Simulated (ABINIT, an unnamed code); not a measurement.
# BaF2 (Frankdicksonite): one start, several treatments of the self-energy

Wanted: the gap of BaF2 (Frankdicksonite) under several approximations, with cost.

Calculated with ABINIT 10.8.3; LDA and many-body steps on it, plane waves.

## (1) The structure

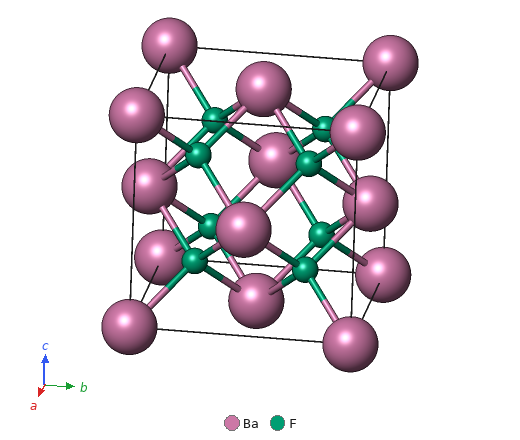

The cell as given, slightly off an axis (barium pink, fluorine teal). This picture shows the conventional cell, with its axes. Some periodic images of atoms are drawn too.

The cell and positions come from the Crystallography Open Database and are kept as given unless a step says otherwise. Spin-orbit coupling is left out unless a step names it.

## (2) Empty states on the mesh, 4×4×4 mesh, 155 bands

This step: ABINIT 10.8.3; DFT, LDA, plane waves, norm-conserving pseudopotentials.

The sums over transitions need many empty states on a uniform mesh; this step solves for them.

run.abi reads:

```
acell 3*1.0 Angstrom
rprim 
  0.000000000000 3.100050000000 3.100050000000
  3.100050000000 0.000000000000 3.100050000000
  3.100050000000 3.100050000000 0.000000000000
ntypat 2
znucl 56 9
natom 3
typat 1 2 2
xred 
  0.000000000000 0.000000000000 0.000000000000
  0.250000000000 0.250000000000 0.250000000000
  0.750000000000 0.750000000000 0.750000000000
pp_dirpath "pseudos"
pseudos "Ba.upf, F.upf"
ecut 36
ngkpt 4 4 4
nshiftk 1
shiftk 0 0 0
kptopt 1
chksymbreak 0
irdden 1
istwfk *1
nband 155
prtvol 0
optdriver 6
gwr_task "HDIAGO"
paral_kgb 0
occopt 1
indata_prefix "in"
outdata_prefix "out"
tmpdata_prefix "tmp"
```

Command:

```console
$ OMP_NUM_THREADS=1 mpirun -n 4 abinit run.abi > log
```

The log of the run:

```text
.Version 10.8.3 of ABINIT. v10.8.2 released Aug 2026.

 Symmetries : space group Fm -3 m (#225); Bravais cF (face-center cubic)
[... echo of the input left out ...]
== DATASET  1 ==================================================================
-   mpi_nproc: 4, omp_nthreads: 1 (-1 if OMP is not activated)

--- !DatasetInfo
iteration_state: {dtset: 1, }
dimensions: {natom: 3, nkpt: 8, mband: 155, nsppol: 1, nspinor: 1, nspden: 1, mpw: 4184, }
cutoff_energies: {ecut:  36.0, pawecutdg:  -1.0, }
[...]
Indirect band gap semiconductor
 Fundamental gap:     6.433 (eV)
   VBM:     0.362 (eV) at k: [-2.5000E-01,  2.5000E-01,  0.0000E+00]
   CBM:     6.795 (eV) at k: [ 0.0000E+00,  0.0000E+00,  0.0000E+00]
 Direct gap:         6.526 (eV) at k: [ 0.0000E+00,  0.0000E+00,  0.0000E+00]

== END DATASET(S) ==============================================================
================================================================================

 -outvars: echo values of variables after computation  --------
           etotal      0.0000000000E+00
            nband         155
             nkpt           8
          spgroup         225
 [... the other variables as echoed above ...]

 Calculation completed.
```

Wall time 85 s (4 MPI ranks of Arm Neoverse V2, shared host); peak memory 3.9 GiB.

Numbers from this step:

- gap: 6.433 eV
- k of the valence top: -0.25, 0.25, 0
- k of the conduction bottom: 0, 0, 0
- least direct gap: 6.526 eV
- k points computed: 8
- lowest point of the top converged band, above the valence top: 94.5661 eV

On this mesh the gap is 6.433 eV.

The density comes from a self-consistent run that is not shown.

## (3) Screening, 4×4×4 mesh, 67 bands, screening to 114.3 eV

The RPA dielectric matrix is built and inverted for each q.

This step: RPA screening on LDA, plane waves, norm-conserving pseudopotentials.

run.abi, as its differences from that of step 2:

```diff
@@ -21,10 +21,11 @@
 chksymbreak 0
-irdden 1
 istwfk *1
-nband 155
-prtvol 0
-optdriver 6
-gwr_task "HDIAGO"
-paral_kgb 0
 occopt 1
+irdwfk 1
+optdriver 3
+nband 67
+ecuteps 4.2
+inclvkb 2
+awtr 1
+symchi 1
 indata_prefix "in"
```

The log of the run:

```text
.Version 10.8.3 of ABINIT. v10.8.2 released Aug 2026.

 Symmetries : space group Fm -3 m (#225); Bravais cF (face-center cubic)
[... echo of the input left out ...]
== DATASET  1 ==================================================================
-   mpi_nproc: 4, omp_nthreads: 1 (-1 if OMP is not activated)

--- !DatasetInfo
iteration_state: {dtset: 1, }
dimensions: {natom: 3, nkpt: 8, mband: 67, nsppol: 1, nspinor: 1, nspden: 1, mpw: 4184, }
cutoff_energies: {ecut:  36.0, pawecutdg:  -1.0, }
electrons: {nelect:   2.40000000E+01, charge:   0.00000000E+00, occopt:   1.00000000E+00, tsmear:   1.00000000E-02, }

 SCREENING: Calculation of the susceptibility and dielectric matrices

 Based on a program developped by R.W. Godby, V. Olevano, G. Onida, and L. Reining.
 Incorporated in ABINIT by V. Olevano, G.-M. Rignanese, and M. Torrent.
.Using double precision arithmetic ; gwpc =  8

[... cell and pseudopotentials left out ...]
--------------------------------------------------------------------------------

 ==== K-mesh for the wavefunctions ====
 Number of points in the irreducible wedge :     8
[... list of points left out ...]
 Together with 48 symmetry operations and time-reversal symmetry
 yields    64 points in the full Brillouin Zone.

 ==== Q-mesh for the screening function ====
 Number of points in the irreducible wedge :     8
[... list of points left out ...]
 Together with 48 symmetry operations and time-reversal symmetry
 yields    64 points in the full Brillouin Zone.

 setmesh: FFT mesh size selected  =    30x   30x   30
          total number of points  =        27000

 vcoul_init : cutoff-mode = AUXILIARY_FUNCTION
 q-points for optical limit:   1
     1)      0.000010    0.000020    0.000030

- screening: taking advantage of time-reversal symmetry
- Maximum band index for partially occupied states nbvw = 12
- Remaining bands to be divided among processors   nbcw = 55
- Number of bands treated by each node ~13

 Number of electrons calculated from density =   24.0000; Expected =   24.0000
 average of density, n =  0.059687
 r_s =    1.5874
 omega_plasma =   23.5665 [eV]

 calculating chi0 at frequencies [eV] :
  1    0.000000E+00    0.000000E+00
  2    0.000000E+00    2.356649E+01

--------------------------------------------------------------------------------
  q-point number  1        q = ( 0.000000, 0.000000, 0.000000) [r.l.u.]
--------------------------------------------------------------------------------
[... chi0 elements left out ...]
 For q-point:  0.000010 0.000020 0.000030
  dielectric constant =   2.3053
  dielectric constant without local fields =   2.5649

  Average fulfillment of the sum rule on Im[epsilon] for q-point    1 :     52.78  [%]
[... wings left out ...]
  q-point number  2        q = ( 0.250000, 0.000000, 0.000000) [r.l.u.]
--------------------------------------------------------------------------------
[... chi0 elements left out ...]
  Average fulfillment of the sum rule on Im[epsilon] for q-point    2 :     67.39  [%]

 [... 6 further q-points ...]
```

The job ended after 14 s (4 MPI ranks; peak memory 0.78 GiB).

This step gave:

```yaml
eps_infinity_with_local_fields_on_this_mesh_along_the_program_s_q_direction: 2.305
the_same_without_local_fields: 2.565
plasma_frequency: 23.57 eV
plane_waves_in_the_screening_matrix: 169
```

Local fields lower ε∞ by 10 %.

## (4) G0W0, Godby-Needs plasmon pole

The self-energy is evaluated for the states that the input lists, and the levels follow from it, in one-shot runs by the linearised quasiparticle equation.

This step: G0W0 on LDA, plane waves, norm-conserving pseudopotentials.

run.abi, as its differences from that of step 3:

```diff
@@ -24,8 +24,17 @@
 irdwfk 1
-optdriver 3
+optdriver 4
 nband 67
+gwcalctyp 0
+ecutsigx 36
+symsigma 1
+nkptgw 2
+kptgw 
+  -0.2500000000 0.2500000000 0.0000000000
+  0.0000000000 0.0000000000 0.0000000000
+bdgw 
+  11 14
+  10 15
 ecuteps 4.2
-inclvkb 2
-awtr 1
-symchi 1
+irdscr 1
+ppmodel 1
 indata_prefix "in"
```

The log of the run:

```text
.Version 10.8.3 of ABINIT. v10.8.2 released Aug 2026.

 Symmetries : space group Fm -3 m (#225); Bravais cF (face-center cubic)
[... echo of the input left out ...]
== DATASET  1 ==================================================================
-   mpi_nproc: 4, omp_nthreads: 1 (-1 if OMP is not activated)

--- !DatasetInfo
iteration_state: {dtset: 1, }
dimensions: {natom: 3, nkpt: 8, mband: 67, nsppol: 1, nspinor: 1, nspden: 1, mpw: 4184, }
cutoff_energies: {ecut:  36.0, pawecutdg:  -1.0, }
electrons: {nelect:   2.40000000E+01, charge:   0.00000000E+00, occopt:   1.00000000E+00, tsmear:   1.00000000E-02, }

 SIGMA: Calculation of the GW corrections

 Based on a program developped by R.W. Godby, V. Olevano, G. Onida, and L. Reining.
 Incorporated in ABINIT by V. Olevano, G.-M. Rignanese, and M. Torrent.
.Using double precision arithmetic ; gwpc =  8

[... cell and pseudopotentials left out ...]
--------------------------------------------------------------------------------

 ==== K-mesh for the wavefunctions ====
 Number of points in the irreducible wedge :     8
[... list of points left out ...]
 Together with 48 symmetry operations and time-reversal symmetry
 yields    64 points in the full Brillouin Zone.

 ==== Q-mesh for screening function ====
 Number of points in the irreducible wedge :     8
[... list of points left out ...]
 Together with 48 symmetry operations and time-reversal symmetry
 yields    64 points in the full Brillouin Zone.

 vcoul_init : cutoff-mode = AUXILIARY_FUNCTION
 q-points for optical limit:   1
     1)      0.000010    0.000020    0.000030
 setmesh: FFT mesh size selected  =    45x   45x   45
          total number of points  =        91125

 Number of electrons calculated from density =   24.0000; Expected =   24.0000
 average of density, n =  0.059687
 r_s =    1.5874
 omega_plasma =   23.5665 [eV]

 === KS Band Gaps ===
  >>>> For spin  1
   Minimum direct gap =   6.5262 [eV], located at k-point      :   0.0000  0.0000  0.0000
   Fundamental gap    =   6.4328 [eV], Top of valence bands at :  -0.2500  0.2500  0.0000
                                       Bottom of conduction at :   0.0000  0.0000  0.0000
 SIGMA fundamental parameters:
 PLASMON POLE MODEL  1
 number of plane-waves for SigmaX                 4111
 number of plane-waves for SigmaC and W            169
 number of plane-waves for wavefunctions          4111
 number of bands                                    67
 number of independent spin polarizations            1
 number of spinorial components                      1
 number of k-points in IBZ                           8
 number of q-points in IBZ                           8
 number of symmetry operations                      48
 number of k-points in BZ                           64
 number of q-points in BZ                           64
 number of frequencies for dSigma/dE                 9
 frequency step for dSigma/dE [eV]                0.25
 number of omega for Sigma on real axis              0
 max omega for Sigma on real axis  [eV]           0.00
 zcut for avoiding poles [eV]                     0.10

 EPSILON^-1 parameters (SCR file):
 dimension of the eps^-1 matrix on file            169
 dimension of the eps^-1 matrix used               169
 number of plane-waves for wavefunctions          4111
 number of bands                                    67
 number of q-points in IBZ                           8
 number of frequencies                               2
 number of real frequencies                          1
 number of imag frequencies                          1

 matrix elements of self-energy operator (all in [eV])

 Perturbative Calculation

--- !SelfEnergy_ee
iteration_state: {dtset: 1, }
kpoint     : [  -0.250,    0.250,    0.000, ]
spin       : 1
KS_gap     :    7.952
QP_gap     :   11.347
Delta_QP_KS:    3.394
data: !SigmaeeData |
     Band     E0 <VxcDFT>   SigX SigC(E0)      Z dSigC/dE  Sig(E)    E-E0       E
       11   0.027 -20.900 -28.314   5.099   0.796  -0.257 -22.742  -1.842  -1.816
       12   0.362 -21.879 -29.440   5.295   0.793  -0.262 -23.675  -1.796  -1.434
       13   8.314  -9.179  -4.586  -2.777   0.880  -0.136  -7.580   1.598   9.913
       14   9.478 -10.695  -5.439  -2.981   0.872  -0.147  -8.711   1.984  11.462

--- !SelfEnergy_ee
iteration_state: {dtset: 1, }
kpoint     : [   0.000,    0.000,    0.000, ]
spin       : 1
KS_gap     :    6.526
QP_gap     :    9.751
Delta_QP_KS:    3.225
data: !SigmaeeData |
     Band     E0 <VxcDFT>   SigX SigC(E0)      Z dSigC/dE  Sig(E)    E-E0       E
       10   0.269 -21.697 -29.313   5.323   0.792  -0.263 -23.513  -1.816  -1.548
       11   0.269 -21.697 -29.313   5.323   0.792  -0.263 -23.513  -1.816  -1.548
       12   0.269 -21.697 -29.313   5.323   0.792  -0.263 -23.513  -1.816  -1.548
       13   6.795  -8.260  -3.797  -2.878   0.889  -0.125  -6.851   1.409   8.203
       14   9.513 -10.139  -4.705  -3.137   0.877  -0.140  -8.124   2.015  11.528
       15   9.513 -10.139  -4.705  -3.137   0.877  -0.140  -8.124   2.015  11.528

== END DATASET(S) ==============================================================
================================================================================

 -outvars: echo values of variables after computation  --------
           etotal      0.0000000000E+00
            nband          67
             nkpt           8
          spgroup         225
 [... the other variables as echoed above ...]

 Calculation completed.
```

The job ended after 6.1 s (4 MPI ranks; peak memory 0.7 GiB).

Numbers from this step:

- G0W0 gap on the points computed: 9.637 eV
- starting gap on the mesh: 6.433 eV
- k of the valence top: -0.25, 0.25, 0
- k of the conduction bottom: 0, 0, 0
- Z at the valence top: 0.793
- Z at the conduction bottom: 0.889
- least direct G0W0 gap on the computed points: 9.751 eV

The gap on the mesh goes from 6.43 eV to 9.64 eV, a correction of +3.20 eV.

## (5) G0W0, von der Linden-Horsch plasmon pole

run.abi, as its differences from that of step 4:

```diff
@@ -38,3 +38,3 @@
 irdscr 1
-ppmodel 1
+ppmodel 3
 indata_prefix "in"
```

The log of the run:

```text
.Version 10.8.3 of ABINIT. v10.8.2 released Aug 2026.

 Symmetries : space group Fm -3 m (#225); Bravais cF (face-center cubic)
[... echo of the input left out ...]
== DATASET  1 ==================================================================
-   mpi_nproc: 4, omp_nthreads: 1 (-1 if OMP is not activated)

--- !DatasetInfo
iteration_state: {dtset: 1, }
dimensions: {natom: 3, nkpt: 8, mband: 67, nsppol: 1, nspinor: 1, nspden: 1, mpw: 4184, }
cutoff_energies: {ecut:  36.0, pawecutdg:  -1.0, }
electrons: {nelect:   2.40000000E+01, charge:   0.00000000E+00, occopt:   1.00000000E+00, tsmear:   1.00000000E-02, }

 SIGMA: Calculation of the GW corrections

 Based on a program developped by R.W. Godby, V. Olevano, G. Onida, and L. Reining.
 Incorporated in ABINIT by V. Olevano, G.-M. Rignanese, and M. Torrent.
.Using double precision arithmetic ; gwpc =  8

[... cell and pseudopotentials left out ...]
--------------------------------------------------------------------------------

 ==== K-mesh for the wavefunctions ====
 Number of points in the irreducible wedge :     8
[... list of points left out ...]
 Together with 48 symmetry operations and time-reversal symmetry
 yields    64 points in the full Brillouin Zone.

 ==== Q-mesh for screening function ====
 Number of points in the irreducible wedge :     8
[... list of points left out ...]
 Together with 48 symmetry operations and time-reversal symmetry
 yields    64 points in the full Brillouin Zone.

 vcoul_init : cutoff-mode = AUXILIARY_FUNCTION
 q-points for optical limit:   1
     1)      0.000010    0.000020    0.000030
 setmesh: FFT mesh size selected  =    45x   45x   45
          total number of points  =        91125

 Number of electrons calculated from density =   24.0000; Expected =   24.0000
[...]
number of omega for Sigma on real axis              0
 max omega for Sigma on real axis  [eV]           0.00
 zcut for avoiding poles [eV]                     0.10

 EPSILON^-1 parameters (SCR file):
 dimension of the eps^-1 matrix on file            169
 dimension of the eps^-1 matrix used               169
 number of plane-waves for wavefunctions          4111
 number of bands                                    67
 number of q-points in IBZ                           8
 number of frequencies                               2
 number of real frequencies                          1
 number of imag frequencies                          1

 matrix elements of self-energy operator (all in [eV])

 Perturbative Calculation

--- !SelfEnergy_ee
iteration_state: {dtset: 1, }
kpoint     : [  -0.250,    0.250,    0.000, ]
spin       : 1
KS_gap     :    7.952
QP_gap     :   11.557
Delta_QP_KS:    3.604
data: !SigmaeeData |
     Band     E0 <VxcDFT>   SigX SigC(E0)      Z dSigC/dE  Sig(E)    E-E0       E
       11   0.027 -20.900 -28.314   4.967   0.880  -0.136 -23.053  -2.153  -2.127
       12   0.362 -21.879 -29.440   5.199   0.878  -0.140 -23.952  -2.073  -1.711
       13   8.314  -9.179  -4.586  -2.929   0.921  -0.086  -7.647   1.532   9.846
[...]
--- !SelfEnergy_ee
iteration_state: {dtset: 1, }
kpoint     : [   0.000,    0.000,    0.000, ]
spin       : 1
KS_gap     :    6.526
QP_gap     :    9.922
Delta_QP_KS:    3.396
data: !SigmaeeData |
     Band     E0 <VxcDFT>   SigX SigC(E0)      Z dSigC/dE  Sig(E)    E-E0       E
[...]
14   9.513 -10.139  -4.705  -3.316   0.915  -0.093  -8.200   1.938  11.452
       15   9.513 -10.139  -4.705  -3.316   0.915  -0.093  -8.200   1.938  11.452

== END DATASET(S) ==============================================================
================================================================================

 -outvars: echo values of variables after computation  --------
           etotal      0.0000000000E+00
            nband          67
             nkpt           8
          spgroup         225
 [... the other variables as echoed above ...]

 Calculation completed.
```

Elapsed: 4.2 s, on 4 MPI ranks; peak memory 0.68 GiB; 17 s of CPU time.

Numbers from this step:

```
G0W0 gap on the points computed              : 9.795 eV
starting gap on the mesh                     : 6.433 eV
k of the valence top                         : -0.25, 0.25, 0
k of the conduction bottom                   : 0, 0, 0
Z at the valence top                         : 0.878
Z at the conduction bottom                   : 0.926
least direct G0W0 gap on the computed points : 9.922 eV
```

Against G0W0 in ABINIT (4×4×4 mesh, 67 bands, screening to 114.3 eV, Godby-Needs plasmon pole), the gap moves by +0.158 eV.

## (6) G0W0, Hybertsen-Louie plasmon pole

run.abi, as its differences from that of step 5:

```diff
@@ -38,3 +38,3 @@
 irdscr 1
-ppmodel 3
+ppmodel 2
 indata_prefix "in"
```

The log of the run:

```text
.Version 10.8.3 of ABINIT. v10.8.2 released Aug 2026.

 Symmetries : space group Fm -3 m (#225); Bravais cF (face-center cubic)
[... echo of the input left out ...]
== DATASET  1 ==================================================================
-   mpi_nproc: 4, omp_nthreads: 1 (-1 if OMP is not activated)

--- !DatasetInfo
iteration_state: {dtset: 1, }
dimensions: {natom: 3, nkpt: 8, mband: 67, nsppol: 1, nspinor: 1, nspden: 1, mpw: 4184, }
cutoff_energies: {ecut:  36.0, pawecutdg:  -1.0, }
[...]
Band     E0 <VxcDFT>   SigX SigC(E0)      Z dSigC/dE  Sig(E)    E-E0       E
[...]
14   9.513 -10.139  -4.705  -3.248   0.902  -0.108  -8.167   1.972  11.485
       15   9.513 -10.139  -4.705  -3.248   0.902  -0.108  -8.167   1.972  11.485

== END DATASET(S) ==============================================================
================================================================================

 -outvars: echo values of variables after computation  --------
           etotal      0.0000000000E+00
            nband          67
             nkpt           8
          spgroup         225
 [... the other variables as echoed above ...]

 Calculation completed.
```

Wall time 6 s (4 MPI ranks); peak memory 0.69 GiB.

Numbers from this step:

```yaml
g0w0_gap_on_the_points_computed: 10.30 eV
starting_gap_on_the_mesh: 6.433 eV
k_of_the_valence_top: -0.25, 0.25, 0
k_of_the_conduction_bottom: 0, 0, 0
least_direct_g0w0_gap_on_the_computed_points: 10.43 eV
```

Against G0W0 in ABINIT (4×4×4 mesh, 67 bands, screening to 114.3 eV, Godby-Needs plasmon pole), the gap moves by +0.664 eV.

[end of part 1 of 2]

[Paths, hosts, dates, memory and timing lines, banners, echoed tables and standing remarks are left out of the program output.]

[Logs are printed without paths, hosts, clocks, repeated set-up lines and the standing remarks that a program may print on its own settings, such as how far it seeks lower states.]

[Runs of the session that timed out or met a known fault of the program may be left out.]

[Hosts, paths, dates, database ids (printed as entryN), source tags and the programs' standing remarks are cut or masked in the printed files.]

[G0W0 gaps are taken among the corrected bands and points alone; a level outside them can change the order at an edge.]

[Where the unnamed code stands beside ABINIT at settings called matched, ABINIT's density can come from a denser mesh and the files from another edition; pairs whose starting gaps differed by over 0.03 eV were left out, so agreement reads better than it is.]
